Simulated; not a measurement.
# C₂H₉GaGeO: single points with varied inputs

Aim: run C₂H₉GaGeO under a spread of inputs, and see what each costs and gives.

Method: the settings change from run to run; program: unnamed code, Gaussian basis.

## (1) The relaxed structure

The geometry comes from an earlier relaxation with PBE0-D4 in a triple-zeta def2 set; it is a stationary point, not always the lowest conformer.

14 atoms, charge 0, spin multiplicity 1.

Atoms are counted from 1 here; the program's logs count them from 0.

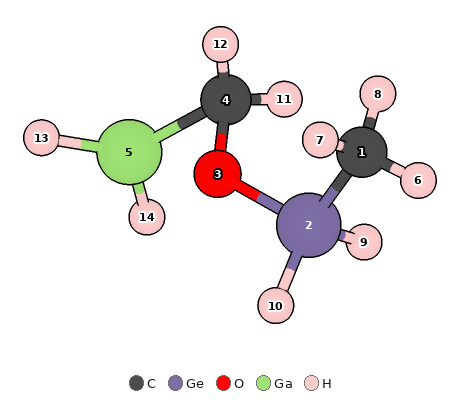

The geometry (carbon dark grey, germanium purple, oxygen red, gallium green, hydrogen pink); atoms are numbered from 1 in the order of the file.

## (2) wB97X-V/def2-SVPD

Set apart from the defaults: density fitting with cc-pVTZ-jkfit, a grid of angular degree 47, a point charge of -1.00 e beside it.

Input file in.yaml:

```yaml
crystal:
  periodic: [false, false, false]
  atoms:
    - {symbol: C, position_ang: [-1.992922, 1.057280, 0.771941]}
    - {symbol: Ge, position_ang: [-0.578472, 1.090210, -0.557379]}
    - {symbol: O, position_ang: [0.776819, 0.075163, 0.056902]}
    - {symbol: C, position_ang: [0.593759, -1.366439, 0.193559]}
    - {symbol: Ga, position_ang: [2.476215, -1.285242, -0.375915]}
    - {symbol: H, position_ang: [-2.846530, 1.645133, 0.429583]}
    - {symbol: H, position_ang: [-1.631226, 1.473514, 1.712490]}
    - {symbol: H, position_ang: [-2.322440, 0.031253, 0.940248]}
    - {symbol: H, position_ang: [-1.028579, 0.465548, -1.892957]}
    - {symbol: H, position_ang: [0.052346, 2.475576, -0.754983]}
    - {symbol: H, position_ang: [-0.143688, -1.751615, -0.516041]}
    - {symbol: H, position_ang: [0.306519, -1.617218, 1.215227]}
    - {symbol: H, position_ang: [3.587945, -1.032197, 0.697360]}
    - {symbol: H, position_ang: [2.750254, -1.260957, -1.920043]}
basis:
  gaussian: {orbitals: def2-SVPD, fitting: {mean_field: cc-pVTZ-jkfit}, final_grid: {core_spheres: 20, valence_spheres: 16, degree: 47}, point_charges: [{charge: -1.00, position_ang: [7.888, 0.417, 0.633]}]}
hamiltonian: {xc: {name: wB97X-V}}
output: {forces: true}
```

Command:

```console
> dft run in.yaml --threads 4 --pin off --events-out ev --progress --plain --max-ram 10444MiB
```

The log of the run, shortened:

```text
Functional definition: wB97X-V
  name "wB97X-V"
  cite "Mardirossian & Head-Gordon, Phys. Chem. Chem. Phys. 16, 9904 (2014) doi:10.1039/C3CP54374A"
  cite "Becke, J. Chem. Phys. 107, 8554 (1997) doi:10.1063/1.475007"
  cite "Vydrov & Van Voorhis, J. Chem. Phys. 133, 244103 (2010) doi:10.1063/1.3521275"
[...]
      + integral(e_c_pw_opposite_spin*poly(b97_u_opposite, cos0, cos1)) + vv10(b, c)
921 factors; integrals over basis functions are off by at most 1.4e-1 eV
921 factors; integrals over basis functions are off by at most 1.7e-4 eV
[...]
mean field -113135.68163475 eV, -4157.6596139579 hartree, gradient 6.0e-5 eV, S^2 0.000000; 0 other end points of the search recorded, 0 dependent functions left out
[...]
reference -113135.68163190 eV, -4157.6596138530 hartree; 46, 46 occupied and 165, 165 virtual orbitals, 921 factors
Total energy: -113135.68163190 eV, -4157.6596138530 hartree
Atom 0 at    -1.992922     1.057280     0.771941 Å, force     0.205429     0.030363    -0.278553 eV/Å
Atom 1 at    -0.578472     1.090210    -0.557379 Å, force     0.263420     0.023806    -0.021929 eV/Å
Atom 2 at     0.776819     0.075163     0.056902 Å, force    -0.266389     0.253141    -0.029319 eV/Å
Atom 3 at     0.593759    -1.366439     0.193559 Å, force     0.280386    -0.122292    -0.092114 eV/Å
Atom 4 at     2.476215    -1.285242    -0.375915 Å, force     0.585574     0.080704     0.098763 eV/Å
Atom 5 at    -2.846530     1.645133     0.429583 Å, force    -0.272448     0.170122    -0.074191 eV/Å
Atom 6 at    -1.631226     1.473514     1.712490 Å, force     0.105109     0.113855     0.288819 eV/Å
Atom 7 at    -2.322440     0.031253     0.940248 Å, force    -0.099115    -0.314066     0.068768 eV/Å
Atom 8 at    -1.028579     0.465548    -1.892957 Å, force    -0.041806     0.014924     0.020843 eV/Å
Atom 9 at     0.052346     2.475576    -0.754983 Å, force    -0.073257    -0.016348    -0.000837 eV/Å
Atom 10 at    -0.143688    -1.751615    -0.516041 Å, force    -0.294361    -0.053165    -0.205162 eV/Å
Atom 11 at     0.306519    -1.617218     1.215227 Å, force    -0.111316    -0.055298     0.320218 eV/Å
Atom 12 at     3.587945    -1.032197     0.697360 Å, force    -0.177596    -0.080364    -0.091366 eV/Å
Atom 13 at     2.750254    -1.260957    -1.920043 Å, force    -0.124487    -0.050373    -0.003394 eV/Å
Dipole moment:    -0.315968     0.111905     0.088638 e Å
```

Run time: 10 s. Hardware: 4 threads of Arm Neoverse V2, shared host; peak memory 1 GiB.

Largest force 0.599 eV/Å, dipole 1.67 D.

## (3) SPW92/cc-pVDZ

Options: the search for lower states set to full.

Changes to in.yaml since step 2:

```diff
@@ -18,4 +18,5 @@
 basis:
-  gaussian: {orbitals: def2-SVPD, fitting: {mean_field: cc-pVTZ-jkfit}, final_grid: {core_spheres: 20, valence_spheres: 16, degree: 47}, point_charges: [{charge: -1.00, position_ang: [7.888, 0.417, 0.633]}]}
-hamiltonian: {xc: {name: wB97X-V}}
+  gaussian: {orbitals: cc-pVDZ}
+hamiltonian: {xc: {name: SPW92}}
+scf: {lower_state_search: full}
 output: {forces: true}
```

Launched as before.

The log of the run, shortened:

```text
Functional definition: SPW92
  name "SPW92"
  cite "Dirac, Proc. Camb. Phil. Soc. 26, 376 (1930) doi:10.1017/S0305004100016108"
  cite "Slater, Phys. Rev. 81, 385 (1951) doi:10.1103/PhysRev.81.385"
  cite "Perdew & Wang, Phys. Rev. B 45, 13244 (1992) doi:10.1103/PhysRevB.45.13244"
[...]
1770 factors; their error is unknown
[...]
mean field -112956.96558483 eV, -4151.0919202612 hartree, gradient 1.7e-5 eV, S^2 0.000000; 0 other end points of the search recorded, 0 dependent functions left out
[...]
reference -112956.96563228 eV, -4151.0919220051 hartree; 46, 46 occupied and 95, 95 virtual orbitals, 1770 factors
Total energy: -112956.96563228 eV, -4151.0919220051 hartree
Atom 0 at    -1.992922     1.057280     0.771941 Å, force     0.559140     0.001000    -0.477740 eV/Å
Atom 1 at    -0.578472     1.090210    -0.557379 Å, force    -0.446380     0.126601     0.063218 eV/Å
[...]
Atom 4 at     2.476215    -1.285242    -0.375915 Å, force    -0.186284     0.006903     0.024487 eV/Å
Atom 5 at    -2.846530     1.645133     0.429583 Å, force    -0.480509     0.350608    -0.242495 eV/Å
Atom 6 at    -1.631226     1.473514     1.712490 Å, force     0.245513     0.256135     0.545323 eV/Å
Atom 7 at    -2.322440     0.031253     0.940248 Å, force    -0.171104    -0.632488     0.075939 eV/Å
Atom 8 at    -1.028579     0.465548    -1.892957 Å, force    -0.063808    -0.093612    -0.151265 eV/Å
Atom 9 at     0.052346     2.475576    -0.754983 Å, force     0.089060     0.137576     0.009676 eV/Å
Atom 10 at    -0.143688    -1.751615    -0.516041 Å, force    -0.427154    -0.259340    -0.501846 eV/Å
Atom 11 at     0.306519    -1.617218     1.215227 Å, force    -0.118175    -0.184471     0.671683 eV/Å
Atom 12 at     3.587945    -1.032197     0.697360 Å, force    -0.013036     0.044050     0.033892 eV/Å
Atom 13 at     2.750254    -1.260957    -1.920043 Å, force    -0.028481     0.022561    -0.020968 eV/Å
Dipole moment:    -0.655117     0.147875     0.083280 e Å
```

Wall time 1.3 s (4 threads of Arm Neoverse V2, shared host); peak memory 0.58 GiB.

Largest force 0.853 eV/Å, dipole 3.25 D.

## (4) wB97X/def2-TZVP

Changes to in.yaml since step 3:

```diff
@@ -18,5 +18,3 @@
 basis:
-  gaussian: {orbitals: cc-pVDZ}
-hamiltonian: {xc: {name: SPW92}}
-scf: {lower_state_search: full}
-output: {forces: true}
+  gaussian: {orbitals: def2-TZVP}
+hamiltonian: {xc: {name: wB97X}}
```

Same command.

The log of the run, shortened:

```text
Functional definition: wB97X
  name "wB97X"
  cite "Chai & Head-Gordon, J. Chem. Phys. 128, 084106 (2008) doi:10.1063/1.2834918"
  cite "Becke, J. Chem. Phys. 107, 8554 (1997) doi:10.1063/1.475007"
[...]
  # The coefficients of nought are those of the uniform gas.
[...]
      + exact_x_lr(omega)
[...]
      + integral(e_c_pw_opposite_spin*poly(b97_u_opposite, 1, cos1, cos2, cos3, cos4))
1699 factors; their error is unknown
435 factors; integrals over basis functions are off by at most 7.5e-6 eV
[...]
mean field -113166.85440943 eV, -4158.8051922976 hartree, gradient 4.6e-5 eV, S^2 0.000000; 0 other end points of the search recorded, 0 dependent functions left out
reference -113166.85436522 eV, -4158.8051906730 hartree; 46, 46 occupied and 197, 197 virtual orbitals, 1699 factors
Total energy: -113166.85436522 eV, -4158.8051906730 hartree
```

It took 9.5 s on 4 threads of Arm Neoverse V2, shared host; peak memory 0.92 GiB.

## (5) PBE/def2-SVPD

This run has charge -1, multiplicity 2, D3(BJ) dispersion.

Changes to in.yaml since step 4:

```diff
@@ -18,3 +18,6 @@
 basis:
-  gaussian: {orbitals: def2-TZVP}
-hamiltonian: {xc: {name: wB97X}}
+  gaussian: {orbitals: def2-SVPD}
+total_charge: -1
+magnetization: {spin_polarized: true, initial_magnetization: 1}
+hamiltonian: {xc: {name: PBE}, dispersion: d3bj}
+output: {forces: true}
```

The command is unchanged.

The log of the run, shortened:

```text
Functional definition: PBE
  name "PBE"
  cite "Perdew, Burke & Ernzerhof, Phys. Rev. Lett. 77, 3865 (1996) doi:10.1103/PhysRevLett.77.3865"
  parent pbe
[...]
1923 factors; their error is unknown
[...]
mean field -113124.34909094 eV, -4157.2431506544 hartree, gradient 3.2e-5 eV, S^2 0.751801; 6 other end points of the search recorded, 0 dependent functions left out
[...]
reference -113124.34917348 eV, -4157.2431536877 hartree; 47, 46 occupied and 164, 165 virtual orbitals, 1923 factors
Total energy: -113124.63879318 eV, -4157.2537970151 hartree
Atom 0 at    -1.992922     1.057280     0.771941 Å, force    -0.182711     0.191766    -0.186481 eV/Å
Atom 1 at    -0.578472     1.090210    -0.557379 Å, force    -0.431054     0.718059    -0.673285 eV/Å
Atom 2 at     0.776819     0.075163     0.056902 Å, force     0.317828     0.322221     0.579219 eV/Å
[...]
Atom 4 at     2.476215    -1.285242    -0.375915 Å, force     0.668090    -1.190880    -0.097462 eV/Å
Atom 5 at    -2.846530     1.645133     0.429583 Å, force    -0.386870     0.202348    -0.050443 eV/Å
Atom 6 at    -1.631226     1.473514     1.712490 Å, force     0.197540     0.198441     0.499474 eV/Å
Atom 7 at    -2.322440     0.031253     0.940248 Å, force    -0.136421    -0.578017     0.108570 eV/Å
Atom 8 at    -1.028579     0.465548    -1.892957 Å, force    -0.173831    -0.069476    -0.209398 eV/Å
Atom 9 at     0.052346     2.475576    -0.754983 Å, force    -0.009983     0.313456    -0.039955 eV/Å
Atom 10 at    -0.143688    -1.751615    -0.516041 Å, force    -0.387468    -0.218964    -0.392333 eV/Å
Atom 11 at     0.306519    -1.617218     1.215227 Å, force    -0.179878    -0.231440     0.597335 eV/Å
Atom 12 at     3.587945    -1.032197     0.697360 Å, force     0.147825     0.183863     0.165621 eV/Å
Atom 13 at     2.750254    -1.260957    -1.920043 Å, force     0.013105     0.164781    -0.233552 eV/Å
Dipole moment:    -1.146437     0.726001     0.280844 e Å
```

Run time: 12 s. Hardware: 4 threads of Arm Neoverse V2, shared host; peak memory 0.58 GiB.

Largest force 1.369 eV/Å, ⟨S²⟩ 0.752.

## (6) r2SCAN50/cc-pVTZ-DK

This run has charge -1, multiplicity 2, relativity set to scalar.

Changes to in.yaml since step 5:

```diff
@@ -18,6 +18,5 @@
 basis:
-  gaussian: {orbitals: def2-SVPD}
+  gaussian: {orbitals: cc-pVTZ-DK}
 total_charge: -1
 magnetization: {spin_polarized: true, initial_magnetization: 1}
-hamiltonian: {xc: {name: PBE}, dispersion: d3bj}
-output: {forces: true}
+hamiltonian: {xc: {name: r2SCAN50}, pseudopotentials: {relativity: scalar}}
```

Launched as before.

The log of the run, shortened:

```text
Functional definition: r2SCAN50
  name "r2SCAN50"
  cite "Bursch, Neugebauer, Ehlert & Grimme, J. Chem. Phys. 156, 134105 (2022) doi:10.1063/5.0086040"
  cite "Furness, Kaplan, Ning, Perdew & Sun, J. Phys. Chem. Lett. 11, 8208 (2020) doi:10.1021/acs.jpclett.0c02405"
  cite "Furness, Kaplan, Ning, Perdew & Sun, J. Phys. Chem. Lett. 11, 9248 (2020) doi:10.1021/acs.jpclett.0c03077"
  parent r2scan
[...]
2010 factors; their error is unknown
[...]
mean field -114269.38628520 eV, -4199.3224914094 hartree, gradient 7.0e-5 eV, S^2 0.757763; 2 other end points of the search recorded, 0 dependent functions left out
reference -114269.38629751 eV, -4199.3224918616 hartree; 47, 46 occupied and 255, 256 virtual orbitals, 2010 factors
Total energy: -114269.38629751 eV, -4199.3224918616 hartree
Relativity: scalar
```

Run time: 26 s. Hardware: 4 threads of Arm Neoverse V2, shared host; peak memory 1.7 GiB.

⟨S²⟩ 0.758.

(Part 1 of 2 ends here.)
